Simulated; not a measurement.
**Geometry relaxation, with input and output: CsPbBr3 (part 1 of 2)**

- system: CsPbBr3 (5 atoms in the cell)
- method: DFT PBEsol, scalar-relativistic, plane waves, PAW, no spin polarisation

The structure derives from a Materials Project entry. Figures and captions count atoms from 1; the log counts them from 0 in places.

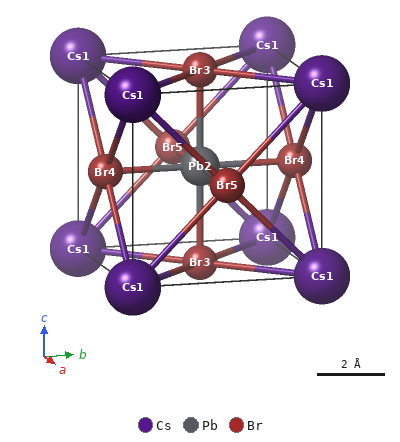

Figure 1. The input geometry (ball-and-stick view of the cell of the calculation, seen slightly off an axis; atoms are numbered from 1 in the order of the input).

**The input**
```yaml
crystal:
  lattice:
    - [5.94863082, 0.0, 0.0]
    - [0.0, 5.94863082, 0.0]
    - [0.0, 0.0, 5.94863082]
  atoms:
    - { symbol: Cs, position: [0.0, 0.0, 0.0] }
    - { symbol: Pb, position: [0.5, 0.5, 0.5] }
    - { symbol: Br, position: [0.5, 0.5, 0.0] }
    - { symbol: Br, position: [0.5, 0.0, 0.5] }
    - { symbol: Br, position: [0.0, 0.5, 0.5] }
basis:
  ecutwfc: 420
kpoints:
  mp_grid: { grid: [4, 4, 4] }
hamiltonian:
  xc: pbesol
scf:
  occupations: { method: gaussian, width: 0.02 }
output:
  forces: true
  stress: true
  eigenvalues: true
  write_density: true
  write_potential: true
  elf: true
  volumetric_format: npy
relax:
  adjacent_minimum: "off"
  f_tol: 0.005
  max_steps: 80
  cell: { stress_tol: 0.05 }
```

Command:
```bash
dft run input.yaml --threads 8 --pin off --max-ram 14336MiB --backend cpu --events-out ev --progress --plain --runs-dir out
```

**What the program printed**
```
Engine: dft, x86_64-unknown-linux-gnu
Pseudopotentials: kind: paw
Pseudopotential: Cs, paw, valence charge 9, recommended cutoff 420 eV (normal), Cs.paw
Pseudopotential: Pb, paw, valence charge 14, recommended cutoff 420 eV (normal), Pb.paw
Pseudopotential: Br, paw, valence charge 7, recommended cutoff 420 eV (normal), Br.paw
Functional definition: PBEsol
  exchange = pbesol_x
  correlation = pbesol_c
Crystal: 5 atoms, lattice volume = 210.499 Å³
Basis set: ecut = 420 eV, 4067 PW (Γ), exchange–correlation on 80×80×80 points (8 copies of the dense FFT grid, shifted against one another)
Bands: 27, of which v1, the nominal top of the filled ones, is band 22 counted from 1 (21 counted from 0)
Symmetry: 48 space group operations
Space group: Pm-3m (ITA 221), of the structure as read, at distance tolerance 5.9e-5 Å
k-points: 10 of 64
Non-local potential: Cs, projectors of the file, l = 0: 3, l = 1: 2, l = 2: 2, l = 3: 2
Non-local potential: Pb, projectors of the file, l = 0: 2, l = 1: 2, l = 2: 2, l = 3: 2
Non-local potential: Br, projectors of the file, l = 0: 2, l = 1: 2, l = 2: 2
PAW form: soft (Blöchl's): semilocal exchange-correlation on the pseudo side does not see the compensation charge
PAW frozen core: Cs, regenerated for the run's functional, and the local potential with it (the file was generated under x = pbe(κ = 0.804, μ = 0.2195149727645171), c = pbe(β = 0.06672455060314922))
PAW frozen core: Pb, regenerated for the run's functional, and the local potential with it (the file was generated under x = pbe(κ = 0.804, μ = 0.2195149727645171), c = pbe(β = 0.06672455060314922))
PAW frozen core: Br, regenerated for the run's functional, and the local potential with it (the file was generated under x = pbe(κ = 0.804, μ = 0.2195149727645171), c = pbe(β = 0.06672455060314922))
PAW one-centre angular grid: Cs, 194 points (default); XC on 64 Gauss nodes
PAW one-centre angular grid: Pb, 590 points (default); XC on 64 Gauss nodes
PAW one-centre angular grid: Br, 110 points (default); XC on 64 Gauss nodes
Initial density: superposition of atomic densities (neutral atoms: chi_scale 0, normalization atom), corrected by the library's trained network
Initial wavefunctions: pseudopotential atomic-orbital guess
Functional: x = pbesol(κ = 0.804, μ = 0.12345679012345678), c = pbesol(β = 0.046)
SCF iter   1: F=—  HF=-25556.427721 eV  |F-HF|=—  |Δ(HF+E_count)|=         —  Δρ=1.24e-3  dr2=4.79e-3  ethr=1.77e-3  ⟨swp⟩=8.7  Hψ=1466  notcnv=0
preconditioner: auto → Resta (q_TF=auto, 2.102 Å⁻¹)  ε∞=2.7  [insulator: Δε(μ)=1.558 eV  Ē_g=12.594 eV  σ=0.020 eV  W_gap=1.00  n_scr=26 (ndim 8)  ℏωp=16.6 eV  f_vac=0.061  D(μ)=0.00/eV (n_scr^D=0)  ε∞_Penn≈2.7]
SCF iter   2: F=—  HF=-25556.426887 eV  |F-HF|=—  |Δ(HF+E_count)|=   8.33e-4  Δρ=7.09e-4  dr2=1.09e-3  ethr=1.09e-5  ⟨swp⟩=2.3  Hψ=613  notcnv=0  defer=10
SCF iter   3: F=—  HF=-25556.427118 eV  |F-HF|=—  |Δ(HF+E_count)|=   2.31e-4  Δρ=2.29e-4  dr2=1.25e-4  ethr=2.48e-6  ⟨swp⟩=2.0  Hψ=505  notcnv=0  defer=10
SCF iter   4: F=—  HF=-25556.427124 eV  |F-HF|=—  |Δ(HF+E_count)|=   5.60e-6  Δρ=8.91e-5  dr2=1.64e-5  ethr=2.85e-7  ⟨swp⟩=2.0  Hψ=448  notcnv=0  defer=10
SCF iter   5: F=—  HF=-25556.427190 eV  |F-HF|=—  |Δ(HF+E_count)|=   6.57e-5  Δρ=1.38e-5  dr2=4.76e-7  ethr=3.73e-8  ⟨swp⟩=2.0  Hψ=470  notcnv=0  defer=10
SCF iter   6: F=-25556.427190 eV  HF=-25556.427190 eV  |F-HF|=2.13e-8  |Δ(HF+E_count)|=   4.31e-7  Δρ=2.36e-6  dr2=1.78e-8  ethr=2.27e-10  ⟨swp⟩=15.1  Hψ=2300  notcnv=0
SCF 1 converged in 6 iterations: F = -25556.427190 eV  dr2 = 1.78e-8
  greatest PAW one-centre occupation: 0.982 electrons in one spin orbital (limit 2), on the Pb atom at site 1 (counted from 0), in its partial waves of l = 2
relax step   1: F+E_penalty+E_count = -25556.42718999 eV  Δ(F+E_penalty+E_count) = +0.000e0 eV  max|allowed force component| = 7.416e-28 eV/Å  Δτ_max = 0.0000 Å  P = -0.674 GPa  Ω = 210.499 Å³  (6 SCF iters, dr2 threshold 1.00e-7 eV, accepted)
Crystal: 5 atoms, lattice volume = 206.685 Å³
Basis set: ecut = 420 eV, 3959 PW (Γ), exchange–correlation on 80×80×80 points (8 copies of the dense FFT grid, shifted against one another)
Initial density: handed on by an earlier stage of this run
Initial wavefunctions: those handed on with the density
iter 1 solved again at ethr=2.17e-6 eV; its pass at ethr=3.10e-3 eV (dr2=9.56e-4 eV) is discarded
SCF iter   1: F=—  HF=-25556.439667 eV  |F-HF|=—  |Δ(HF+E_count)|=         —  Δρ=3.48e-4  dr2=7.39e-4  ethr=2.17e-6  ⟨swp⟩=3.0  Hψ=1776  notcnv=0
preconditioner: auto → Resta (q_TF=auto, 2.108 Å⁻¹)  ε∞=2.8  [insulator: Δε(μ)=1.500 eV  Ē_g=12.648 eV  σ=0.020 eV  W_gap=1.00  n_scr=26 (ndim 8)  ℏωp=16.7 eV  f_vac=0.049  D(μ)=0.00/eV (n_scr^D=0)  ε∞_Penn≈2.8]
SCF iter   2: F=—  HF=-25556.439435 eV  |F-HF|=—  |Δ(HF+E_count)|=   2.33e-4  Δρ=1.83e-4  dr2=1.92e-4  ethr=1.68e-6  ⟨swp⟩=2.4  Hψ=352  notcnv=0
SCF iter   3: F=—  HF=-25556.439404 eV  |F-HF|=—  |Δ(HF+E_count)|=   3.09e-5  Δρ=5.81e-5  dr2=1.86e-5  ethr=4.36e-7  ⟨swp⟩=2.4  Hψ=387  notcnv=0
SCF iter   4: F=-25556.439401 eV  HF=-25556.439401 eV  |F-HF|=2.48e-7  |Δ(HF+E_count)|=   2.64e-6  Δρ=1.17e-5  dr2=4.29e-7  ethr=1.14e-9  ⟨swp⟩=11.6  Hψ=2582  notcnv=0
SCF 2 converged in 4 iterations: F = -25556.439401 eV  dr2 = 4.29e-7
relax step   2: F+E_penalty+E_count = -25556.43940147 eV  Δ(F+E_penalty+E_count) = -1.221e-2 eV  max|allowed force component| = 1.325e-29 eV/Å  Δτ_max = 0.0000 Å  P = -0.325 GPa  Ω = 206.685 Å³  energy of the carried Pulay correction = +2.406e-4 eV  (4 SCF iters, dr2 threshold 5.00e-7 eV, accepted)
Crystal: 5 atoms, lattice volume = 203.263 Å³
Basis set: ecut = 420 eV, 3911 PW (Γ), exchange–correlation on 80×80×80 points (8 copies of the dense FFT grid, shifted against one another)
iter 1 solved again at ethr=1.82e-6 eV; its pass at ethr=3.10e-3 eV (dr2=8.00e-4 eV) is discarded
SCF iter   1: F=—  HF=-25556.443124 eV  |F-HF|=—  |Δ(HF+E_count)|=         —  Δρ=3.15e-4  dr2=6.02e-4  ethr=1.82e-6  ⟨swp⟩=3.1  Hψ=1801  notcnv=0
preconditioner: auto → Resta (q_TF=auto, 2.114 Å⁻¹)  ε∞=2.8  [insulator: Δε(μ)=1.434 eV  Ē_g=12.694 eV  σ=0.020 eV  W_gap=1.00  n_scr=26 (ndim 8)  ℏωp=16.9 eV  f_vac=0.044  D(μ)=0.00/eV (n_scr^D=0)  ε∞_Penn≈2.8]
SCF iter   2: F=—  HF=-25556.442942 eV  |F-HF|=—  |Δ(HF+E_count)|=   1.82e-4  Δρ=1.70e-4  dr2=1.61e-4  ethr=1.37e-6  ⟨swp⟩=2.6  Hψ=393  notcnv=0
SCF iter   3: F=—  HF=-25556.442918 eV  |F-HF|=—  |Δ(HF+E_count)|=   2.36e-5  Δρ=5.18e-5  dr2=1.51e-5  ethr=3.66e-7  ⟨swp⟩=2.4  Hψ=401  notcnv=0
SCF iter   4: F=—  HF=-25556.442917 eV  |F-HF|=—  |Δ(HF+E_count)|=   1.49e-6  Δρ=1.09e-5  dr2=3.40e-7  ethr=3.44e-8  ⟨swp⟩=2.1  Hψ=400  notcnv=0
SCF iter   5: F=-25556.442917 eV  HF=-25556.442917 eV  |F-HF|=8.92e-9  |Δ(HF+E_count)|=   2.91e-7  Δρ=1.65e-6  dr2=5.92e-9  ethr=5.99e-10  ⟨swp⟩=11.9  Hψ=2239  notcnv=0
SCF 3 converged in 5 iterations: F = -25556.442917 eV  dr2 = 5.92e-9
relax step   3: F+E_penalty+E_count = -25556.44291709 eV  Δ(F+E_penalty+E_count) = -3.516e-3 eV  max|allowed force component| = 2.697e-29 eV/Å  Δτ_max = 0.0000 Å  P = +0.022 GPa  Ω = 203.263 Å³  energy of the carried Pulay correction = +4.603e-4 eV  (5 SCF iters, dr2 threshold 2.63e-7 eV, accepted)
Initial wavefunctions: pseudopotential atomic-orbital guess (no wavefunctions were taken with the density)
iter 1 solved again at ethr=2.99e-7 eV; its pass at ethr=3.10e-3 eV (dr2=1.32e-4 eV) is discarded
SCF iter   1: F=—  HF=-25556.442402 eV  |F-HF|=—  |Δ(HF+E_count)|=         —  Δρ=2.58e-5  dr2=2.37e-7  ethr=2.99e-7  ⟨swp⟩=3.5  Hψ=2333  notcnv=0
preconditioner: auto → Resta (q_TF=auto, 2.114 Å⁻¹)  ε∞=2.8  [insulator: Δε(μ)=1.440 eV  Ē_g=12.696 eV  σ=0.020 eV  W_gap=1.00  n_scr=26 (ndim 8)  ℏωp=16.9 eV  f_vac=0.045  D(μ)=0.00/eV (n_scr^D=0)  ε∞_Penn≈2.8]
SCF iter   2: F=—  HF=-25556.442442 eV  |F-HF|=—  |Δ(HF+E_count)|=   4.01e-5  Δρ=1.29e-5  dr2=5.37e-8  ethr=5.38e-10  ⟨swp⟩=2.9  Hψ=578  notcnv=0
SCF iter   3: F=—  HF=-25556.442442 eV  |F-HF|=—  |Δ(HF+E_count)|=   1.31e-7  Δρ=1.41e-6  dr2=1.12e-9  ethr=1.22e-10  ⟨swp⟩=2.0  Hψ=480  notcnv=0
SCF iter   4: F=—  HF=-25556.442442 eV  |F-HF|=—  |Δ(HF+E_count)|=   1.63e-9  Δρ=1.86e-7  dr2=6.45e-11  ethr=2.54e-12  ⟨swp⟩=2.0  Hψ=483  notcnv=0
SCF iter   5: F=-25556.442442 eV  HF=-25556.442442 eV  |F-HF|=7.28e-12  |Δ(HF+E_count)|=  7.28e-12  Δρ=3.80e-8  dr2=3.07e-12  ethr=1.00e-12  ⟨swp⟩=7.7  Hψ=1481  notcnv=0
SCF 4 converged in 5 iterations: F = -25556.442442 eV  dr2 = 3.07e-12
relax step   4: F+E_penalty+E_count = -25556.44244213 eV  Δ(F+E_penalty+E_count) = +4.750e-4 eV  max|allowed force component| = 4.665e-29 eV/Å  Δτ_max = 0.0000 Å  P = +0.023 GPa  Ω = 203.263 Å³  stress off target by 2.27e-2 GPa  SCF on the basis re-selected at this cell (its energy is not comparable with the rows above)  (5 SCF iters)
```

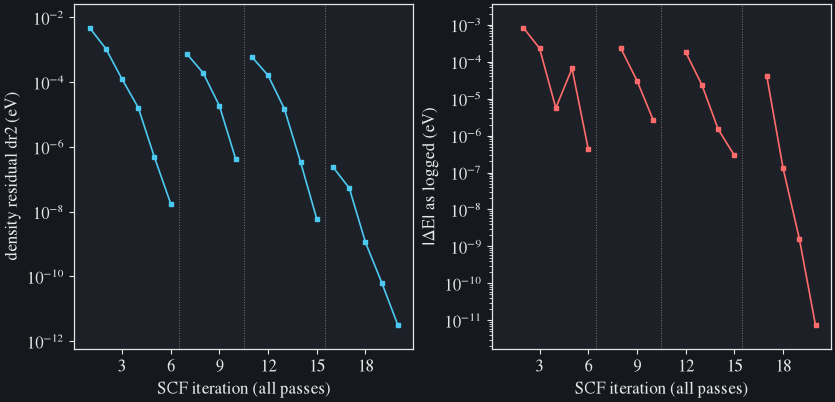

Figure 2. Convergence of the self-consistent field: density residual dr2 and size of the energy change against the SCF iteration. The dotted lines part the SCF passes of the relaxation: geometry steps, rejected trials and re-solves on a re-selected basis. The passes take 6, 4, 5 and 5 iterations.

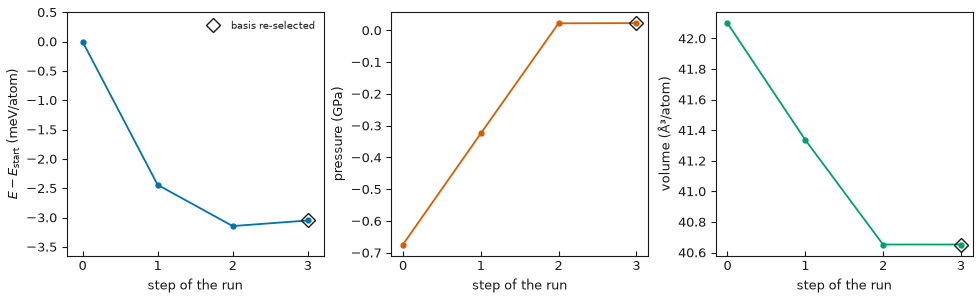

Figure 3. Progress of the relaxation, step by step (the first geometry is step 0 here and step 1 in the log).

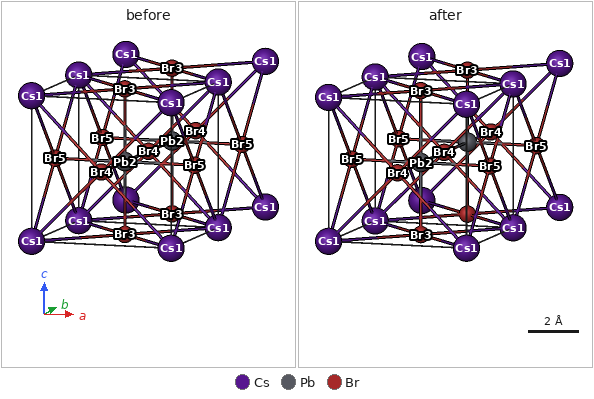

Figure 4. Before (left) and after (right) the relaxation, at one scale (ball-and-stick view of the cell of the calculation, repeated 1 × 2 × 1, seen slightly off an axis). The atoms keep their places relative to the cell (all moves are under 0.005 Å). The volume changes by −3.4 %, with a = b = c 5.949 → 5.880 Å (−1.2 %). Distances before and after: Cs1–Br3 4.206 → 4.158 Å, Pb2–Br3 2.974 → 2.940 Å. The space group stays Pm-3m (No. 221). After 2 geometry steps the energy has fallen by 3.1 meV per atom. All forces vanish by symmetry, so only the cell relaxes. Pressure: −0.67 GPa at the start and 0.02 GPa at the end. A last SCF at the same geometry on a re-selected plane-wave basis shifts the energy by +0.1 meV per atom. (Atoms are counted from 1 in the order of the input.)

```
basis re-selected at this cell: Δ(F+E_penalty+E_count) = +4.750e-4 eV, ΔP = +0.001 GPa vs the last step (what re-selecting the basis moved, of the pressure what is left beyond the Pulay correction that the steps carried, after the strain that the cell walked since its last selection, with what the two solves' SCF thresholds leave and, on support functions, any second-order correction that the steps lacked; it is no measure of the basis error at this ecutwfc). This SCF's stress stands 2.27e-2 GPa from its target on what of the cell is left free (relax.cell.stress_tol is 5.00e-2 GPa) and its largest allowed force component is 4.66e-29 eV/Å (relax.f_tol is 5.00e-3 eV/Å): within both
SCF converged after 5 iterations
Free energy (F): -25556.442442 eV
Harris-Foulkes:  -25556.442442 eV  (|F-HF|=7.28e-12)
Internal energy: -25556.442442 eV  (E = F + TS)
E sigma→0 (E₀):  -25556.442442 eV
Fermi energy:    4.372558 eV
```

Run time: the PBEsol cell relaxation behind this (5 atoms in its input) needed 5.4 s of wall time on 8 threads of Intel Xeon at 2.7 GHz, with a peak memory of 0.72 GiB. The host was shared with other jobs. The program was a development build.
